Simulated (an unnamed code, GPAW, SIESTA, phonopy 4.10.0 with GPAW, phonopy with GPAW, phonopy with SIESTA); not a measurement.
## ZrB2 (P6/mmm): zone-centre modes from displaced atoms

Is this structure of ZrB2 (P6/mmm) stable at the zone centre, and do the programs agree?

Method: DFT LDA, scalar-relativistic, plane waves, GPAW PAW setups (first level), in GPAW 26.7.0.

### 1. Set-up

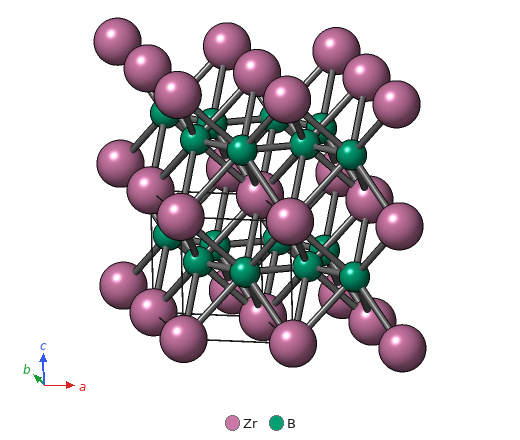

The cell as given, slightly off an axis (zirconium pink, boron teal). 2×2×2 cells are drawn. Some periodic images of atoms are drawn too.

### 2. A first look

A cheap run with smearing and empty bands tells whether the crystal has a gap, which sets the smearing width and the k meshes later on.

This step: DFT LDA, scalar-relativistic, plane waves, PAW (unnamed code).

input.yaml

```yaml
crystal:
  lattice:
    - [3.17, 0.0, 0.0]
    - [-1.585, 2.74530053, 0.0]
    - [0.0, 0.0, 3.533]
  atoms:
    - { symbol: Zr, position: [0.0, 0.0, 0.0] }
    - { symbol: B, position: [0.3333333333, 0.6666666667, 0.5] }
    - { symbol: B, position: [0.6666666667, 0.3333333333, 0.5] }
kpoints:
  mp_grid: { grid: [6, 6, 6] }
hamiltonian:
  xc: lda
scf:
  occupations: { method: gaussian, width: 0.1 }
output:
  forces: true
  stress: true
  eigenvalues: true
```

Started as:

```console
> dft run input.yaml --threads 4 --pin off --max-ram 9216MiB --backend cpu --events-out ev --progress --plain --runs-dir out
```

Numbers of over 12 decimals in the logs are rounded to 6 here.

Log:

```text
Engine: dft, x86_64-unknown-linux-gnu
Pseudopotentials: kind: paw
Pseudopotential: Zr, paw, valence charge 12, recommended cutoff 420 eV (normal), Zr.paw
Pseudopotential: B, paw, valence charge 3, recommended cutoff 420 eV (normal), B.paw
Functional definition: SPW92
  exchange = slater_x
  correlation = pw_c
Crystal: 3 atoms, lattice volume = 30.746 Å³
Basis set: ecut = 420 eV, 575 PW (Γ)
Bands: 13, of which v1, the nominal top of the filled ones, is band 9 counted from 1 (8 counted from 0)
Symmetry: 24 space group operations
Space group: P6/mmm (ITA 191), of the structure as read, at distance tolerance 3.1e-5 Å
k-points: 28 of 216
Non-local potential: Zr, projectors of the file, l = 0: 3, l = 1: 2, l = 2: 2, l = 3: 2
Non-local potential: B, projectors of the file, l = 0: 2, l = 1: 2, l = 2: 1
PAW form: soft (Blöchl's): semilocal exchange-correlation on the pseudo side does not see the compensation charge
[...]
E_core_change = 0.462069  (= ΣΔE_core)
  E_smearing   = -0.005123  (= −TS)
  E_closure    = -0.000000  (closes the sum)
  Σ components = -4380.192600   (vs F -4380.192600, Δ=0.00e0)
--- Forces (eV/Å), atoms counted from 1 ---
  atom   1  Zr     0.00000000     0.00000000     0.00000000
  atom   2  B      0.00000000     0.00000000     0.00000000
  atom   3  B      0.00000000     0.00000000     0.00000000
  max |Σ_I F_I| component: 3.70e-17 eV/Å
--- Stress (GPa, compression-positive) ---
       -8.144457      -0.000000       0.000000
        0.000000      -8.144457       0.000000
        0.000000       0.000000      -9.455456
  P = ⅓ Tr σ = -8.5815 GPa (-85.815 kbar)
--- Band table (eV; the first three rows and the last of 28) ---
  k-point 0: bands = [... 5 lower, 12.9042, 12.9042, 12.9374, 13.2201, 18.8947, 18.8947, 19.6793, 19.6793]
  k-point 1: bands = [... 5 lower, 11.2875, 13.1624, 13.1624, 14.7556, 17.5243, 17.5243, 18.9025, 18.9025]
  k-point 2: bands = [... 5 lower, 9.5314, 13.8856, 13.8856, 16.2742, 16.2742, 16.3981, 17.3383, 17.3383]
  k-point 27: bands = [... 5 lower, 6.8939, 10.6371, 12.8917, 12.8917, 19.5690, 21.5715, 21.5715, 22.0858]
[key lines of the parts left out:]
SCF converged after 6 iterations
Free energy (F): -4380.192600 eV
Fermi energy:    15.145200 eV
```

Wall time 1.8 s (4 threads of Intel Xeon Platinum 8375C at 2.90GHz (Ice Lake), shared host); peak memory 0.49 GiB; 2.3 s of CPU time.

Worked out from the results:

- pressure: -8.581 GPa
- volume per atom: 10.25 Å³
- gap on the k-mesh: 0 eV

No gap opens on this mesh, so smearing is kept; the start stands at -8.6 GPa.

### 3. The level's own cell, GPAW LDA

A level has its own equilibrium cell, which is sought here; levels that aren't relaxed below take the first one's cell. Plane waves don't move with the atoms and converge with the cutoff; the PAW setups add fixed atomic parts.

This step: DFT LDA, scalar-relativistic, plane waves, GPAW PAW setups (GPAW 26.7.0).

relax.py

```python
import os
import numpy as np
from ase.io import read, write
from gpaw import GPAW, PW, FermiDirac
from ase.constraints import FixSymmetry
from ase.optimize import BFGS
from ase.filters import FrechetCellFilter

def calculator(label):
    return GPAW(mode=PW(850), xc='LDA', kpts={'size': (15, 15, 12), 'gamma': True}, occupations=FermiDirac(0.1),
                convergence={'forces': 1e-4, 'density': 1e-7}, maxiter=200, txt=label + '.txt')

atoms = read('POSCAR')
atoms.set_constraint(FixSymmetry(atoms, symprec=1e-3))
atoms.calc = calculator('relax')
opt = BFGS(FrechetCellFilter(atoms), trajectory='relax.traj')
if not opt.run(fmax=0.002, steps=80):
    raise RuntimeError('relaxation not converged')
print('cell', atoms.cell.cellpar().round(4), 'volume per atom', round(atoms.get_volume() / len(atoms), 4))
```

POSCAR

```
Zr B 
 1.0000000000000000
     3.1699999999999999    0.0000000000000000    0.0000000000000000
    -1.5850000000000000    2.7453005300000002    0.0000000000000000
     0.0000000000000000    0.0000000000000000    3.5329999999999999
 Zr  B  
   1   2
Direct
  0.0000000000000000  0.0000000000000000  0.0000000000000000
  0.3333333333000000  0.6666666667000001  0.5000000000000000
  0.6666666667000000  0.3333333333000000  0.5000000000000000
```

Started as:

```console
> mpirun -n 4 gpaw python relax.py
```

Log:

```text
[clock times left out]
Step          Energy          fmax
BFGS:    0      -26.430910        0.632636
BFGS:    1      -26.445747        0.494536
BFGS:    2      -26.468308        0.034278
BFGS:    3      -26.468406        0.025208
BFGS:    4      -26.468425        0.024319
BFGS:    5      -26.468472        0.009225
BFGS:    6      -26.468467        0.002130
BFGS:    7      -26.468464        0.000191
cell [  3.1292   3.1292   3.4811  90.      90.     120.    ] volume per atom 9.84
cell [  3.1292   3.1292   3.4811  90.      90.     120.    ] volume per atom 9.84
cell [  3.1292   3.1292   3.4811  90.      90.     120.    ] volume per atom 9.84
cell [  3.1292   3.1292   3.4811  90.      90.     120.    ] volume per atom 9.84
```

The steps of the relaxation:

| step | energy less that of the first step (eV) | volume (Å³) |
| --- | --- | --- |
| 1 | 0.0000 | 30.75 |
| 2 | -0.0148 | 30.47 |
| 3 | -0.0374 | 29.49 |
| 4 | -0.0375 | 29.52 |
| 5 | -0.0375 | 29.53 |
| 6 | -0.0376 | 29.53 |
| 7 | -0.0376 | 29.52 |
| 8 | -0.0376 | 29.52 |

| conventional cell, symmetrised | before | after | change |
| --- | --- | --- | --- |
| a (Å) | 3.170 | 3.129 | -1.3 % |
| b (Å) | 3.170 | 3.129 | -1.3 % |
| c (Å) | 3.533 | 3.481 | -1.5 % |
| volume (Å³/atom) | 10.25 | 9.84 | -4.0 % |

The relaxed structure:

```cif
data_structure
_symmetry_space_group_name_H-M 'P 1'
_symmetry_Int_Tables_number 1
_cell_length_a 3.1292
_cell_length_b 3.1292
_cell_length_c 3.4811
_cell_angle_alpha 90.000
_cell_angle_beta 90.000
_cell_angle_gamma 120.000
_cell_volume 29.52
loop_
_atom_site_label
_atom_site_type_symbol
_atom_site_fract_x
_atom_site_fract_y
_atom_site_fract_z
_atom_site_occupancy
Zr1 Zr 0.00000 0.00000 0.00000 1
B2 B 0.33333 0.66667 0.50000 1
B3 B 0.66667 0.33333 0.50000 1
```

Worked out from the results:

```
volume per atom : 9.840 Å³
```

The cutoff is raised for this step, since the stress converges more slowly than the forces and a low one would shrink the cell.

### 4. Displaced cells, GPAW LDA (own cell)

At the zone centre all cells move alike, so single atoms of the unit cell are moved, by 0.02 Å along the few directions that symmetry leaves unlike.

forces.py

```python
import os
import numpy as np
from ase.io import read, write
from gpaw import GPAW, PW, FermiDirac
from glob import glob
from ase.parallel import parprint, world

def calculator(label):
    return GPAW(mode=PW(600), xc='LDA', kpts={'size': (15, 15, 12), 'gamma': True}, occupations=FermiDirac(0.1),
                convergence={'forces': 1e-4, 'density': 1e-7}, maxiter=200, txt=label + '.txt')

forces = []
for name in sorted(glob('POSCAR-*')):
    atoms = read(name, format='vasp')
    atoms.calc = calculator(name.replace('POSCAR', 'disp'))
    forces.append(atoms.get_forces())
    parprint(name, 'energy', round(atoms.get_potential_energy(), 6), 'eV  largest force', round(float(abs(forces[-1]).max()), 5), 'eV/A', flush=True)
if world.rank == 0:
    np.save('forces.npy', np.array(forces))
```

POSCAR

```
Zr B 
 1.0000000000000000
     3.1292345165129718    0.0000000000000000    0.0000000000000000
    -1.5646172832564857    2.7099965712655920    0.0000000000000000
     0.0000000000000000    0.0000000000000000    3.4810547999999994
 Zr  B  
   1   2
Direct
  0.0000000000000000  0.0000000000000000  0.0000000000000000
  0.3333333333333333  0.6666666666666666  0.4999999999999999
  0.6666666666666666  0.3333333333333333  0.4999999999999999
```

displace.py

```python
import phonopy
from phonopy.interface.calculator import read_crystal_structure, write_supercells_with_displacements

cell, info = read_crystal_structure('POSCAR', interface_mode='vasp')
ph = phonopy.Phonopy(cell, supercell_matrix=[1, 1, 1], primitive_matrix='P')
ph.generate_displacements(distance=0.02)
write_supercells_with_displacements('vasp', ph.supercell, ph.supercells_with_displacements)
ph.save('phonopy_disp.yaml')
print(len(ph.supercells_with_displacements), 'displaced supercells of', len(ph.supercell), 'atoms')
```

Started as:

```console
> python displace.py
> mpirun -n 4 gpaw python forces.py
```

Log:

```text
POSCAR-001 energy -26.439457 eV  largest force 0.22791 eV/A
POSCAR-002 energy -26.439789 eV  largest force 0.21744 eV/A
```

Worked out from the results:

```
net force left over, by displaced cell : 0, 1.00e-5 eV/Å
```

The largest force component is 0.23 eV/Å. The forces are taken at 600 eV, well under the cutoff of the relaxation, so they carry a larger basis error.

### 5. From forces to phonons, GPAW LDA (own cell)

Forces over shifts give the constants, symmetry fills in the rest, and the drift of the forces is removed so that the acoustic modes vanish at Γ.

phonons.py

```python
import numpy as np
import phonopy

ph = phonopy.load('phonopy_disp.yaml', produce_fc=False, is_nac=False)
f = np.load('forces.npy')
ph.forces = f - f.mean(axis=1, keepdims=True)
ph.produce_force_constants()
ph.symmetrize_force_constants()
ph.run_qpoints([[0, 0, 0]])
print('THz', np.round(ph.qpoints.frequencies[0], 3))
ph.set_irreps([0, 0, 0], degeneracy_tolerance=0.05)
ph.show_irreps()
```

Started as:

```console
> python phonons.py
```

Log:

```text
THz [ 0.     0.     0.    14.061 14.061 14.637 17.387 23.989 23.989]

-------------------------------
  Irreducible representations
-------------------------------
q-point: [0. 0. 0.]
Point group: 6/mmm
Point group at q-point: 6/mmm

Original rotation matrices:

     1         2         3         4         5         6
 --------  --------  --------  --------  --------  --------
  1  0  0  -1  0  0   1 -1  0  -1  1  0   0 -1  0   0  1  0
  0  1  0   0 -1  0   1  0  0  -1  0  0   1 -1  0  -1  1  0
  0  0  1   0  0 -1   0  0  1   0  0 -1   0  0  1   0  0 -1

     7         8         9        10        11        12
 --------  --------  --------  --------  --------  --------
 -1  0  0   1  0  0  -1  1  0   1 -1  0   0  1  0   0 -1  0
  0 -1  0   0  1  0  -1  0  0   1  0  0  -1  1  0   1 -1  0
  0  0  1   0  0 -1   0  0  1   0  0 -1   0  0  1   0  0 -1

    13        14        15        16        17        18
 --------  --------  --------  --------  --------  --------
  0 -1  0   0  1  0  -1  0  0   1  0  0  -1  1  0   1 -1  0
 -1  0  0   1  0  0  -1  1  0   1 -1  0   0  1  0   0 -1  0
  0  0 -1   0  0  1   0  0 -1   0  0  1   0  0 -1   0  0  1

    19        20        21        22        23        24
 --------  --------  --------  --------  --------  --------
  0  1  0   0 -1  0   1  0  0  -1  0  0   1 -1  0  -1  1  0
  1  0  0  -1  0  0   1 -1  0  -1  1  0   0 -1  0   0  1  0
  0  0 -1   0  0  1   0  0 -1   0  0  1   0  0 -1   0  0  1

Transformation matrix:

 1.000  0.000  0.000
 0.000  1.000  0.000
 0.000  0.000  1.000

Rotation matrices after transformation matrix:

     E         i        C6        S3        C3        S6
 --------  --------  --------  --------  --------  --------
  1  0  0  -1  0  0   1 -1  0  -1  1  0   0 -1  0   0  1  0
  0  1  0   0 -1  0   1  0  0  -1  0  0   1 -1  0  -1  1  0
  0  0  1   0  0 -1   0  0  1   0  0 -1   0  0  1   0  0 -1

    C2        sgh       C3        S6        C6        S3
 --------  --------  --------  --------  --------  --------
 -1  0  0   1  0  0  -1  1  0   1 -1  0   0  1  0   0 -1  0
  0 -1  0   0  1  0  -1  0  0   1  0  0  -1  1  0   1 -1  0
  0  0  1   0  0 -1   0  0  1   0  0 -1   0  0  1   0  0 -1

   C2''       sgv       C2'       sgd      C2''       sgv
 --------  --------  --------  --------  --------  --------
  0 -1  0   0  1  0  -1  0  0   1  0  0  -1  1  0   1 -1  0
 -1  0  0   1  0  0  -1  1  0   1 -1  0   0  1  0   0 -1  0
  0  0 -1   0  0  1   0  0 -1   0  0  1   0  0 -1   0  0  1

    C2'       sgd      C2''       sgv       C2'       sgd
 --------  --------  --------  --------  --------  --------
  0  1  0   0 -1  0   1  0  0  -1  0  0   1 -1  0  -1  1  0
  1  0  0  -1  0  0   1 -1  0  -1  1  0   0 -1  0   0  1  0
  0  0 -1   0  0  1   0  0 -1   0  0  1   0  0 -1   0  0  1

Character table:

  1 (  -0.000): Not found. Try adjusting tolerance value in IRREPS.
    ( 3,   0.0) ( 3, 180.0) ( 2,   0.0) ( 2, 180.0) ( 0,   0.0) ( 0,   0.0)
    ( 1, 180.0) ( 1,   0.0) ( 0,   0.0) ( 0,   0.0) ( 2,   0.0) ( 2, 180.0)
    ( 1, 180.0) ( 1,   0.0) ( 1, 180.0) ( 1,   0.0) ( 1, 180.0) ( 1,   0.0)
    ( 1, 180.0) ( 1,   0.0) ( 1, 180.0) ( 1,   0.0) ( 1, 180.0) ( 1,   0.0)

  4 (  14.061): E1u
    ( 2,   0.0) ( 2, 180.0) ( 1,   0.0) ( 1, 180.0) ( 1, 180.0) ( 1,   0.0)
    ( 2, 180.0) ( 2,   0.0) ( 1, 180.0) ( 1,   0.0) ( 1,   0.0) ( 1, 180.0)
    ( 0,   0.0) ( 0,   0.0) ( 0,   0.0) ( 0,   0.0) ( 0,   0.0) ( 0,   0.0)
    ( 0,   0.0) ( 0,   0.0) ( 0,   0.0) ( 0,   0.0) ( 0,   0.0) ( 0,   0.0)

  6 (  14.637): A2u
    ( 1,   0.0) ( 1, 180.0) ( 1,   0.0) ( 1, 180.0) ( 1,   0.0) ( 1, 180.0)
    ( 1,   0.0) ( 1, 180.0) ( 1,   0.0) ( 1, 180.0) ( 1,   0.0) ( 1, 180.0)
    ( 1, 180.0) ( 1,   0.0) ( 1, 180.0) ( 1,   0.0) ( 1, 180.0) ( 1,   0.0)
    ( 1, 180.0) ( 1,   0.0) ( 1, 180.0) ( 1,   0.0) ( 1, 180.0) ( 1,   0.0)

  7 (  17.387): B1g
    ( 1,   0.0) ( 1,   0.0) ( 1, 180.0) ( 1, 180.0) ( 1,   0.0) ( 1,   0.0)
    ( 1, 180.0) ( 1, 180.0) ( 1,   0.0) ( 1,   0.0) ( 1, 180.0) ( 1, 180.0)
    ( 1, 180.0) ( 1, 180.0) ( 1,   0.0) ( 1,   0.0) ( 1, 180.0) ( 1, 180.0)
    ( 1,   0.0) ( 1,   0.0) ( 1, 180.0) ( 1, 180.0) ( 1,   0.0) ( 1,   0.0)

  8 (  23.989): E2g
    ( 2,   0.0) ( 2,   0.0) ( 1, 180.0) ( 1, 180.0) ( 1, 180.0) ( 1, 180.0)
    ( 2,   0.0) ( 2,   0.0) ( 1, 180.0) ( 1, 180.0) ( 1, 180.0) ( 1, 180.0)
    ( 0,   0.0) ( 0,   0.0) ( 0,   0.0) ( 0,   0.0) ( 0,   0.0) ( 0,   0.0)
    ( 0,   0.0) ( 0,   0.0) ( 0,   0.0) ( 0,   0.0) ( 0,   0.0) ( 0,   0.0)
```

Worked out from the results:

- highest optical zone-centre mode (no LO-TO term): 800.2 cm⁻¹
- lowest optical zone-centre mode: 469.0 cm⁻¹

No LO-TO term; unit eigenvectors of the mass-weighted matrix. The modes at Γ (shares of kinetic energy by element, %):

| mode | frequency (cm⁻¹) | Zr % | B % |
| --- | --- | --- | --- |
| 1 | 0.0 | 81 | 19 |
| 2 | 0.0 | 81 | 19 |
| 3 | 0.0 | 81 | 19 |
| 4 | 469.0 | 19 | 81 |
| 5 | 469.0 | 19 | 81 |
| 6 | 488.2 | 19 | 81 |
| 7 | 580.0 | 0 | 100 |
| 8 | 800.2 | 0 | 100 |
| 9 | 800.2 | 0 | 100 |

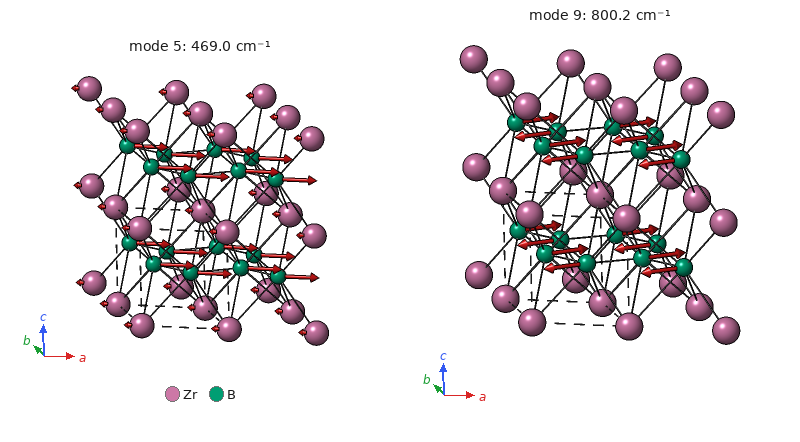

Displacement patterns of modes 5 and 9 at Γ; arrows are exaggerated. 2×2×2 cells are drawn. Some periodic images of atoms are drawn too.

The lowest optical mode at Γ lies at 469 cm⁻¹.

### 6. The level's own cell, SIESTA LDA DZP

A level has its own equilibrium cell, which is sought here; levels that aren't relaxed below take the first one's cell. Strictly confined atomic orbitals (DZP) keep the basis small; forces then carry an error of the basis and a ripple from the real-space grid.

This step: DFT LDA, numerical atomic orbitals (DZP), PseudoDojo norm-conserving pseudopotentials converted to PSML (SIESTA 5.4.2).

relax.py

```python
import os
import numpy as np
from ase.io import read, write
from ase.units import Rydberg
from ase.calculators.siesta import Siesta
from ase.calculators.siesta.parameters import Species
from ase.constraints import FixSymmetry
from ase.optimize import BFGS
from ase.filters import FrechetCellFilter

def calculator(label):
    return Siesta(label='siesta', directory=label, command='mpirun -n 4 siesta < PREFIX.fdf > PREFIX.out', xc='PW92', basis_set='DZP',
                  energy_shift=0.005 * Rydberg, mesh_cutoff=800 * Rydberg, spin='non-polarized', pseudo_path=os.path.abspath('pseudo'), symlink_pseudos=True,
                  species=[Species(symbol=e, basis_set='DZP', pseudopotential=e + '.psml') for e in ['Zr', 'B']],
                  fdf_arguments={'kgrid.MonkhorstPack': ['15 0 0 0.0', '0 15 0 0.0', '0 0 12 0.0'], 'SCF.DM.Tolerance': 1e-6, 'MaxSCFIterations': 200, 'SCF.MustConverge': True,
                                 'ElectronicTemperature': '0.1 eV', 'SCF.Mixer.Weight': 0.2, 'SCF.Mixer.History': 8, 'Diag.ParallelOverK': True,
                                 'Grid.CellSampling': ['0.5 0.5 0.0', '0.5 0.0 0.5', '0.0 0.5 0.5']})

atoms = read('POSCAR')
atoms.set_constraint(FixSymmetry(atoms, symprec=1e-3))
atoms.calc = calculator('relax')
opt = BFGS(FrechetCellFilter(atoms), trajectory='relax.traj')
if not opt.run(fmax=0.002, steps=80):
    raise RuntimeError('relaxation not converged')
print('cell', atoms.cell.cellpar().round(4), 'volume per atom', round(atoms.get_volume() / len(atoms), 4))
```

POSCAR is that of step 4.

Started as:

```console
> python relax.py
```

Log:

```text
[clock times left out]
Step          Energy          fmax
BFGS:    0    -1542.785730        0.178183
BFGS:    1    -1542.786582        0.144134
BFGS:    2    -1542.788443        0.071860
BFGS:    3    -1542.788519        0.062260
BFGS:    4    -1542.788713        0.008216
BFGS:    5    -1542.788719        0.001864
cell [  3.1453   3.1453   3.4663  90.      90.     120.    ] volume per atom 9.8993
```

The steps of the relaxation:

| step | energy less that of the first step (eV) | largest force (eV/Å) | volume (Å³) |
| --- | --- | --- | --- |
| 1 | 0.0000 | 0.0002 | 29.52 |
| 2 | -0.0009 | 0.0001 | 29.56 |
| 3 | -0.0027 | 0.0001 | 29.75 |
| 4 | -0.0028 | 0.0001 | 29.75 |
| 5 | -0.0030 | 0.0002 | 29.71 |
| 6 | -0.0030 | 0.0002 | 29.70 |

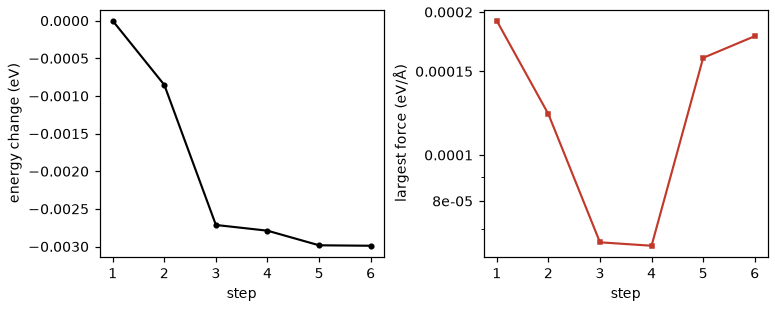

Energy and largest force along the relaxation.

| conventional cell, symmetrised | before | after | change |
| --- | --- | --- | --- |
| a (Å) | 3.129 | 3.145 | +0.5 % |
| b (Å) | 3.129 | 3.145 | +0.5 % |
| c (Å) | 3.481 | 3.466 | -0.4 % |
| volume (Å³/atom) | 9.84 | 9.90 | +0.6 % |

The relaxed structure:

```xyz
3
Lattice="3.1453 0.0000 0.0000 -1.5727 2.7239 0.0000 0.0000 0.0000 3.4663" Properties=species:S:1:pos:R:3 pbc="T T T"
Zr    0.0000    0.0000    0.0000
B     0.0000    1.8160    1.7331
B     1.5727    0.9080    1.7331
```

Worked out from the results:

```yaml
volume_per_atom: 9.899 Å³
```

Its volume is 0.6 % above that of the first level.

### 7. Displaced cells, SIESTA LDA DZP (own cell)

forces.py

```python
import os
import numpy as np
from ase.io import read, write
from ase.units import Rydberg
from ase.calculators.siesta import Siesta
from ase.calculators.siesta.parameters import Species
from glob import glob

def calculator(label):
    return Siesta(label='siesta', directory=label, command='mpirun -n 4 siesta < PREFIX.fdf > PREFIX.out', xc='PW92', basis_set='DZP',
                  energy_shift=0.005 * Rydberg, mesh_cutoff=800 * Rydberg, spin='non-polarized', pseudo_path=os.path.abspath('pseudo'), symlink_pseudos=True,
                  species=[Species(symbol=e, basis_set='DZP', pseudopotential=e + '.psml') for e in ['Zr', 'B']],
                  fdf_arguments={'kgrid.MonkhorstPack': ['15 0 0 0.0', '0 15 0 0.0', '0 0 12 0.0'], 'SCF.DM.Tolerance': 1e-6, 'MaxSCFIterations': 200, 'SCF.MustConverge': True,
                                 'ElectronicTemperature': '0.1 eV', 'SCF.Mixer.Weight': 0.2, 'SCF.Mixer.History': 8, 'Diag.ParallelOverK': True,
                                 'Grid.CellSampling': ['0.5 0.5 0.0', '0.5 0.0 0.5', '0.0 0.5 0.5']})

forces = []
for name in sorted(glob('POSCAR-*')):
    atoms = read(name, format='vasp')
    atoms.calc = calculator(name.replace('POSCAR', 'disp'))
    forces.append(atoms.get_forces())
    print(name, 'energy', round(atoms.get_potential_energy(), 6), 'eV  largest force', round(float(abs(forces[-1]).max()), 5), 'eV/A', flush=True)
np.save('forces.npy', np.array(forces))
```

POSCAR

```
Zr B 
 1.0000000000000000
     3.1453237919587780    0.0000000000000000    0.0000000000000000
    -1.5726618959793899    2.7239303069639016    0.0000000000000000
     0.0000000000000000    0.0000000000000000    3.4662752999999986
 Zr  B  
   1   2
Direct
  0.0000000000000000  0.0000000000000000  0.0000000000000000
  0.3333333333333333  0.6666666666666666  0.5000000000000000
  0.6666666666666666  0.3333333333333333  0.5000000000000000
```

displace.py is that of step 4.

Started as:

```console
> python displace.py
> python forces.py
```

Log:

```text
POSCAR-001 energy -1542.777213 eV  largest force 0.23264 eV/A
POSCAR-002 energy -1542.777559 eV  largest force 0.22342 eV/A
```

Worked out from the results:

```yaml
net_force_left_over_by_displaced_cell: 1.10e-4, 1.90e-4 eV/Å
```

The largest force component is 0.23 eV/Å.

(Part 1 of 2 ends here.)

[Host names and launcher messages were left out of these logs when they were recorded.]

[Logs are printed without paths, hosts, clocks, repeated set-up lines and the standing remarks that a program may print on its own settings, such as how far it seeks lower states.]

[Hosts, paths, dates, database ids (printed as entryN), source tags and the programs' standing remarks are cut or masked in the printed files.]
